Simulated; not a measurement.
**Sb2Pd: the cell at several levels of theory**

Cell and atoms of the published phase of Sb2Pd (Pa-3) are relaxed in turn with PBE and r2SCAN.

Code: an electronic-structure code. PAW datasets, plane waves, zero pressure. Calculated at 0 K for a non-magnetic cell.

2 further runs of the same task are left out: 2 set aside as unsound or not needed.

**Measured values to compare with.**

From “Fermions and bosons in nonsymmorphic PdSb2 with sixfold degeneracy”, 2019, arxiv:1904.08014, for a powder of Sb2Pd at 300 K: lattice constant a 6.464 Å.

The results are compared with them further down.

### 1 The cell

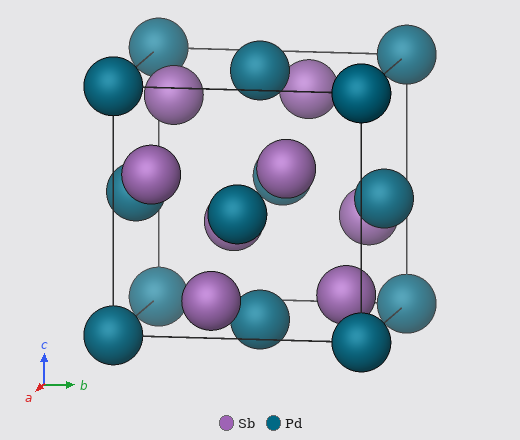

The structure, slightly off an axis: antimony purple, palladium blue.

The structure in full:

```xyz
12
Lattice="6.4584 0.0000 0.0000 0.0000 6.4584 0.0000 0.0000 0.0000 6.4584" Properties=species:S:1:pos:R:3 pbc="T T T"
Sb    2.3961    2.3961    2.3961
Sb    0.8331    4.0623    5.6253
Sb    5.6253    0.8331    4.0623
Sb    4.0623    5.6253    0.8331
Sb    4.0623    4.0623    4.0623
Sb    5.6253    2.3961    0.8331
Sb    0.8331    5.6253    2.3961
Sb    2.3961    0.8331    5.6253
Pd    0.0000    0.0000    0.0000
Pd    3.2292    0.0000    3.2292
Pd    3.2292    3.2292    0.0000
Pd    0.0000    3.2292    3.2292
```

### 2 PBE: cell and atoms

input.yaml

```yaml
crystal:
  lattice:
    - [6.4584, 0.0, 0.0]
    - [0.0, 6.4584, 0.0]
    - [0.0, 0.0, 6.4584]
  atoms:
    - { symbol: Sb, position: [0.371, 0.371, 0.371] }
    - { symbol: Sb, position: [0.129, 0.629, 0.871] }
    - { symbol: Sb, position: [0.871, 0.129, 0.629] }
    - { symbol: Sb, position: [0.629, 0.871, 0.129] }
    - { symbol: Sb, position: [0.629, 0.629, 0.629] }
    - { symbol: Sb, position: [0.871, 0.371, 0.129] }
    - { symbol: Sb, position: [0.129, 0.871, 0.371] }
    - { symbol: Sb, position: [0.371, 0.129, 0.871] }
    - { symbol: Pd, position: [0.0, 0.0, 0.0] }
    - { symbol: Pd, position: [0.5, 0.0, 0.5] }
    - { symbol: Pd, position: [0.5, 0.5, 0.0] }
    - { symbol: Pd, position: [0.0, 0.5, 0.5] }
kpoints:
  mp_grid: { grid: [4, 4, 4] }
hamiltonian:
  xc: pbe
scf:
  occupations: { method: fermi_dirac, width: 0.02 }
relax:
  f_tol: 0.005
  cell: {}
output:
  write_density: true
  write_potential: true
  elf: true
  volumetric_format: npy
```

Started as:

```console
$ dft run input.yaml --threads 8 --pin off --max-ram 20275MiB --backend cpu --events-out ev --progress --plain --runs-dir out
```

Standard output:

```text
Warning: RAYON_NUM_THREADS=8 ignored (pool sized by the plan → 8); use --threads N
Engine: dft, x86_64-unknown-linux-gnu
Pseudopotentials: kind: paw
Pseudopotential: Sb, paw, valence charge 15, recommended cutoff 420 eV (normal), Sb.paw
Pseudopotential: Pd, paw, valence charge 18, recommended cutoff 420 eV (normal), Pd.paw
Functional definition: PBE
  parameter kappa = 0.804
  parameter beta = 0.06672455060314922
  exchange = pbe_x(kappa = kappa, mu = beta*pi^2/3)
  correlation = pbe_c(beta = beta)
Crystal: 12 atoms, lattice volume = 269.386 Å³
Basis set: ecut = 420 eV, 5257 PW (Γ), exchange–correlation on 90×90×90 points (8 copies of the dense FFT grid, shifted against one another)
Bands: 116, of which v1, the nominal top of the filled ones, is band 96 counted from 1 (95 counted from 0)
Symmetry: 24 space group operations
Space group: Pa-3 (ITA 205), of the structure as read, at distance tolerance 6.5e-5 Å
k-points: 11 of 64
Non-local potential: Sb, projectors of the file, l = 0: 2, l = 1: 2, l = 2: 2, l = 3: 2
Non-local potential: Pd, projectors of the file, l = 0: 2, l = 1: 2, l = 2: 2, l = 3: 1
PAW form: soft (Blöchl's): semilocal exchange-correlation on the pseudo side does not see the compensation charge
PAW one-centre angular grid: Sb, 590 points (default); XC on 64 Gauss nodes
PAW one-centre angular grid: Pd, 590 points (default); XC on 64 Gauss nodes
Initial density: superposition of atomic densities (neutral atoms: chi_scale 0, normalization atom), corrected by the library's trained network
Initial wavefunctions: pseudopotential atomic-orbital guess
Functional: x = pbe(κ = 0.804, μ = 0.2195149727645171), c = pbe(β = 0.06672455060314922)
SCF iter   1: F=—  HF=-79771.226552 eV  |F-HF|=—  |Δ(HF+E_count)|=         —  Δρ=1.61e-3  dr2=5.74e-3  ethr=1.77e-3  ⟨swp⟩=5.9  Hψ=4747  notcnv=0  defer=41
preconditioner: auto → Resta (q_TF=auto, 2.579 Å⁻¹)  ε∞=6.7  [insulator: Δε(μ)=0.100 eV  Ē_g=8.446 eV  σ=0.020 eV  W_gap=0.77  n_scr=80 (ndim 8)  ℏωp=20.2 eV  f_vac=0.000  D(μ)=1.81/eV (n_scr^D=6)  ε∞_Penn≈6.7]
SCF iter   2: F=—  HF=-79771.229069 eV  |F-HF|=—  |Δ(HF+E_count)|=   2.52e-3  Δρ=8.86e-4  dr2=1.45e-3  ethr=2.99e-6  ⟨swp⟩=3.4  Hψ=3028  notcnv=0  defer=123
SCF iter   3: F=—  HF=-79771.229860 eV  |F-HF|=—  |Δ(HF+E_count)|=   7.91e-4  Δρ=1.99e-4  dr2=1.15e-4  ethr=7.56e-7  ⟨swp⟩=2.0  Hψ=1595  notcnv=0  defer=123
SCF iter   4: F=—  HF=-79771.229862 eV  |F-HF|=—  |Δ(HF+E_count)|=   1.52e-6  Δρ=6.51e-5  dr2=1.27e-5  ethr=6.01e-8  ⟨swp⟩=2.0  Hψ=2035  notcnv=0  defer=123
SCF iter   5: F=—  HF=-79771.229790 eV  |F-HF|=—  |Δ(HF+E_count)|=   7.15e-5  Δρ=1.97e-5  dr2=1.16e-6  ethr=6.62e-9  ⟨swp⟩=2.0  Hψ=1591  notcnv=0  defer=123
SCF iter   6: F=-79771.229790 eV  HF=-79771.229790 eV  |F-HF|=4.13e-9  |Δ(HF+E_count)|=   3.52e-7  Δρ=4.66e-6  dr2=3.91e-8  ethr=5.21e-11  ⟨swp⟩=7.0  Hψ=7884  notcnv=0
SCF 1 converged in 6 iterations: F = -79771.229790 eV  dr2 = 3.91e-8
relax step   1: F+E_penalty+E_count = -79771.22979037 eV  Δ(F+E_penalty+E_count) = +0.000e0 eV  max|allowed force component| = 1.153e-1 eV/Å  Δτ_max = 0.0000 Å  P = +4.977 GPa  Ω = 269.386 Å³  (6 SCF iters, dr2 threshold 1.00e-7 eV, accepted)
[... from here on, the SCF cycles and remarks between the steps are left out ...]
relax step   2: F+E_penalty+E_count = -79771.03547412 eV  Δ(F+E_penalty+E_count) = +1.943e-1 eV  max|allowed force component| = 1.738e-1 eV/Å  Δτ_max = 0.0613 Å  P = -5.034 GPa  Ω = 304.572 Å³  energy of the carried Pulay correction = -1.155e-2 eV  (6 SCF iters, dr2 threshold 1.20e-6 eV, rejected (line search))
relax step   3: F+E_penalty+E_count = -79771.43652596 eV  Δ(F+E_penalty+E_count) = -2.067e-1 eV  max|allowed force component| = 5.854e-2 eV/Å  Δτ_max = 0.0147 Å  P = -0.945 GPa  Ω = 286.399 Å³  energy of the carried Pulay correction = -5.768e-3 eV  (9 SCF iters, accepted)
relax step   4: F+E_penalty+E_count = -79771.43442633 eV  Δ(F+E_penalty+E_count) = +2.100e-3 eV  max|allowed force component| = 1.237e-1 eV/Å  Δτ_max = 0.0266 Å  P = +0.168 GPa  Ω = 283.312 Å³  energy of the carried Pulay correction = -4.748e-3 eV  (6 SCF iters, dr2 threshold 1.20e-6 eV, rejected (line search))
relax step   5: F+E_penalty+E_count = -79771.44983465 eV  Δ(F+E_penalty+E_count) = -1.331e-2 eV  max|allowed force component| = 2.353e-3 eV/Å  Δτ_max = 0.0089 Å  P = -0.055 GPa  Ω = 283.610 Å³  energy of the carried Pulay correction = -4.847e-3 eV  (8 SCF iters, accepted)
relax step   6: F+E_penalty+E_count = -79771.44993435 eV  Δ(F+E_penalty+E_count) = -9.969e-5 eV  max|allowed force component| = 2.735e-5 eV/Å  Δτ_max = 0.0004 Å  P = -0.001 GPa  Ω = 283.428 Å³  energy of the carried Pulay correction = -4.786e-3 eV  (6 SCF iters, accepted)
relax step   7: F+E_penalty+E_count = -79771.45396836 eV  Δ(F+E_penalty+E_count) = -4.034e-3 eV  max|allowed force component| = 4.887e-5 eV/Å  Δτ_max = 0.0000 Å  P = -0.016 GPa  Ω = 283.428 Å³  stress off target by 1.58e-2 GPa  SCF on the basis re-selected at this cell (its energy is not comparable with the rows above)  (6 SCF iters)
basis re-selected at this cell: Δ(F+E_penalty+E_count) = -4.034e-3 eV, ΔP = -0.015 GPa vs the last step (what re-selecting the basis moved, of the pressure what is left beyond the Pulay correction that the steps carried, after the strain that the cell walked since its last selection, with what the two solves' SCF thresholds leave and, on support functions, any second-order correction that the steps lacked; it is no measure of the basis error at this ecutwfc). This SCF's stress stands 1.58e-2 GPa from its target on what of the cell is left free (relax.cell.stress_tol is 5.00e-2 GPa) and its largest allowed force component is 4.89e-5 eV/Å (relax.f_tol is 5.00e-3 eV/Å): within both
SCF converged after 6 iterations
Free energy (F): -79771.453968 eV
Harris-Foulkes:  -79771.453968 eV  (|F-HF|=2.91e-11)
Internal energy: -79771.451755 eV  (E = F + TS)
E sigma→0 (E₀):  -79771.452862 eV
Entropy (-TS):   -0.002213 eV (-0.184 meV/atom)
Fermi energy:    12.636942 eV
--- Per-component energies (eV) ---
  E_band       = -2127.430857
  E_kinetic    = 3711.104556
  E_local      = -21632.046413  (includes V_loc(G=0)·N_el)
  E_nonlocal   = 3766.085379
  E_hartree    = 9465.088446
  E_xc         = -1784.819257
  E_vxc        = -1620.456286  (∫ρ·V_xc dr)
  E_paw        = -51608.601030  (= ΣΔE_a)
  E_vpaw       = -5282.295725  (= ΣTr[D̂ρ^β])
  E_aug_tail   = 0.000829  (compensation charges beyond the density's cutoff)
  E_ewald      = -21688.264265
  E_smearing   = -0.002213  (= −TS)
  E_closure    = -0.000000  (closes the sum)
  Σ components = -79771.453968   (vs F -79771.453968, Δ=0.00e0)
--- Forces (eV/Å), atoms counted from 1 ---
  atom   1  Sb    -0.00004887    -0.00004887    -0.00004887
  atom   2  Sb     0.00004887     0.00004887    -0.00004887
  atom   3  Sb    -0.00004887     0.00004887     0.00004887
  atom   4  Sb     0.00004887    -0.00004887     0.00004887
  atom   5  Sb     0.00004887     0.00004887     0.00004887
  atom   6  Sb    -0.00004887    -0.00004887     0.00004887
  atom   7  Sb     0.00004887    -0.00004887    -0.00004887
  atom   8  Sb    -0.00004887     0.00004887    -0.00004887
  atom   9  Pd    -0.00000000    -0.00000000     0.00000000
  atom  10  Pd    -0.00000000    -0.00000000     0.00000000
  atom  11  Pd     0.00000000     0.00000000     0.00000000
  atom  12  Pd    -0.00000000     0.00000000     0.00000000
  max |Σ_I F_I| component: 7.38e-18 eV/Å
--- Stress (GPa, compression-positive) ---
       -0.015758      -0.000000       0.000000
       -0.000000      -0.015758       0.000000
        0.000000       0.000000      -0.015758
  P = ⅓ Tr σ = -0.0158 GPa (-0.158 kbar)
--- Band table (eV; the first three rows and the last of 11) ---
  k-point 0: bands = ["-72.3193", "-72.3193", "-72.3193", "-72.3193", "-38.0780", "-38.0780", "-38.0780", "-38.0776", "-38.0776", "-38.0776", "-38.0776", "-38.0776", "-37.9832", "-37.9831", "-37.9831", "-37.9831", "-16.3760", "-16.3760", "-16.3760", "-16.3673", "-16.3070", "-16.3070", "-16.3070", "-16.2946", "-16.2946", "-16.2905", "-16.2905", "-16.2905", "-16.2641", "-16.2641", "-16.2641", "-16.2638", "-16.2638", "-16.2572", "-16.2572", "-16.2572", "-16.2521", "-16.2521", "-16.2521", "-16.2456", "-16.2456", "-16.2456", "-16.2456", "-16.2456", "-16.2425", "-16.2425", "-16.2425", "-16.2406", "-16.2406", "-16.2406", "-16.2353", "-16.2353", "-16.2214", "-16.2077", "-16.2077", "-16.2077", "0.7663", "2.8464", "2.8464", "2.8464", "3.9977", "3.9977", "3.9977", "5.4839", "7.5329", "7.5329", "7.5329", "8.2229", "8.2229", "8.2229", "8.5076", "8.5076", "9.0589", "9.0589", "9.0589", "9.1965", "9.1965", "9.1965", "9.4971", "9.4971", "9.4971", "9.5241", "9.5241", "9.6259", "9.6259", "9.6259", "9.6285", "9.8343", "9.8343", "10.4947", "10.4947", "10.4947", "11.4765", "12.1570", "12.1570", "12.1570", "12.4814", "12.4814", "12.4814", "13.6954", "15.2420", "15.2420", "15.2420", "16.6666", "16.6666", "16.9062", "16.9062", "16.9062", "18.5765", "18.7070", "18.7070", "18.7070", "20.0258", "20.0258", "20.0258", "20.7217"]
[... 3 lines left out ...]
--- Relaxed structure (6 steps of the walk, 4 accepted, 1 SCFs on fresh bases) ---
  F+E_penalty+E_count = -79771.45396836 eV   max|allowed force component| = 4.887e-5 eV/Å   (the final SCF, on the basis selected at the relaxed cell)
  cell:  # Å, volume = 283.4276 Å³
    - [6.568719343683032, -1.9861152551493366e-33, 0.0]
    - [-1.9861152551493366e-33, 6.568719343683032, 0.0]
    - [0.0, 0.0, 6.568719343683032]
  atoms:
    - { symbol: Sb, position: [0.37307021981048333, 0.37307021981048333, 0.37307021981048333] }
    - { symbol: Sb, position: [0.12692978018951662, 0.6269297801895167, 0.8730702198104834] }
    - { symbol: Sb, position: [0.8730702198104834, 0.12692978018951662, 0.6269297801895167] }
    - { symbol: Sb, position: [0.6269297801895167, 0.8730702198104834, 0.12692978018951662] }
    - { symbol: Sb, position: [0.6269297801895167, 0.6269297801895167, 0.6269297801895167] }
    - { symbol: Sb, position: [0.8730702198104834, 0.37307021981048333, 0.12692978018951662] }
    - { symbol: Sb, position: [0.12692978018951662, 0.8730702198104834, 0.37307021981048333] }
    - { symbol: Sb, position: [0.37307021981048333, 0.12692978018951662, 0.8730702198104834] }
    - { symbol: Pd, position: [-2.2383297668886137e-20, 1.0768529390248903e-35, 1.3253574634152496e-35] }
    - { symbol: Pd, position: [0.5, 5.052925329270637e-35, 0.5] }
    - { symbol: Pd, position: [0.5, 0.5, -3.644733024391937e-35] }
    - { symbol: Pd, position: [-2.2383297668886047e-20, 0.5, 0.5] }
```

Run time: 15 s. Hardware: 8 threads of Intel Xeon 6975P-C (Granite Rapids), shared host; peak memory 1.6 GiB.

Step by step:

| step | energy change (meV/atom) | largest force (eV/Å) | pressure (GPa) | volume (Å³/atom) |
| --- | --- | --- | --- | --- |
| 1 | 0.0 | 0.1153 | 4.98 | 22.449 |
| 2* | 16.2 | 0.1738 | -5.03 | 25.381 |
| 3 | -17.2 | 0.0585 | -0.94 | 23.867 |
| 4* | -17.1 | 0.1236 | 0.17 | 23.609 |
| 5 | -18.3 | 0.0024 | -0.05 | 23.634 |
| 6 | -18.3 | 0.0000 | 0.00 | 23.619 |
| 7 | -18.7 | 0.0000 | -0.02 | 23.619 |

A star marks a trial step that the optimiser took back.

Step 7 solves the same cell on a plane-wave basis chosen anew, so the energy can jump there without a move.

The table lists every geometry solved, with passes on a fresh basis, whose energies don't compare exactly with the rows above.

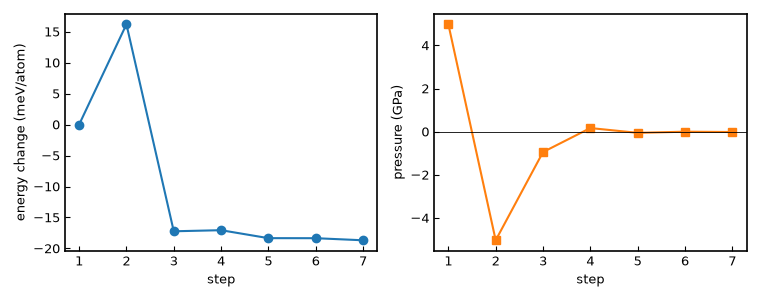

How energy and pressure fell into place.

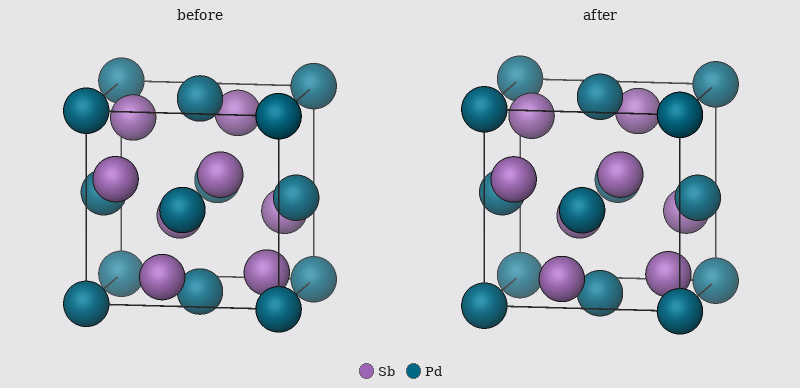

Before and after, at one scale.

|  | before | after | change |
| --- | --- | --- | --- |
| a (Å) | 6.458 | 6.569 | +1.71 % |
| volume (Å³/atom) | 22.449 | 23.619 | +5.21 % |
| shortest distance (Å) | 2.670 | 2.720 | +1.85 % |
| space group | Pa-3 | Pa-3 | same |

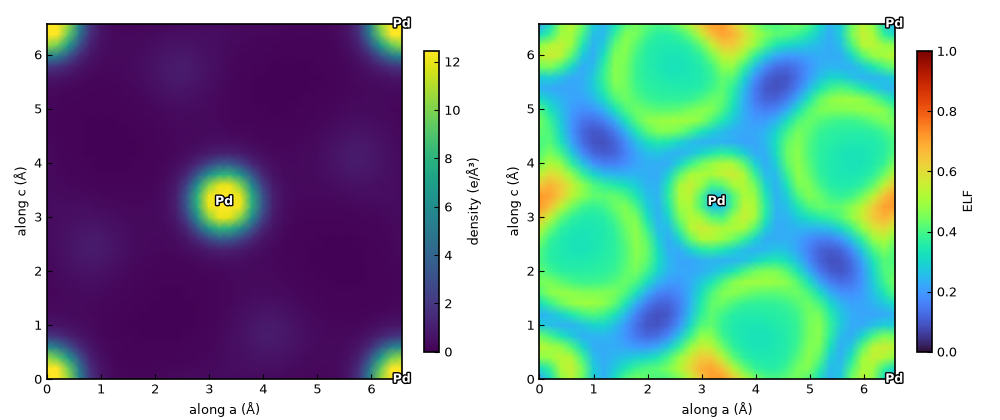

Density (left) and ELF (right) in a lattice plane of the grid's cell (edges 6.57 and 6.57 Å, at 0.000 of the third edge), which holds Pd. Only atoms in the plane are labelled; the density scale stops at 12.44 e/Å³. Both are smooth fields of the valence electrons: close to the nuclei they are not physical.

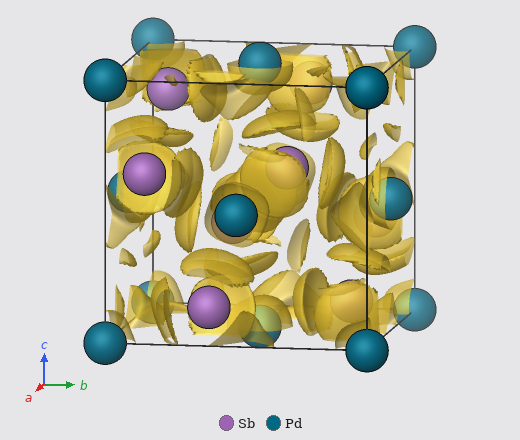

Surface of ELF = 0.45, drawn in one cell.

Outside the cores ELF peaks at 0.71 on the Sb–Sb line, 1.4 Å from Sb; 0.51 beside Sb, off the lines to its neighbours, 1.3 Å from Sb; 0.51 on the Sb–Pd line, 1.3 Å from Sb.

(Continued in part 2 of 2.)
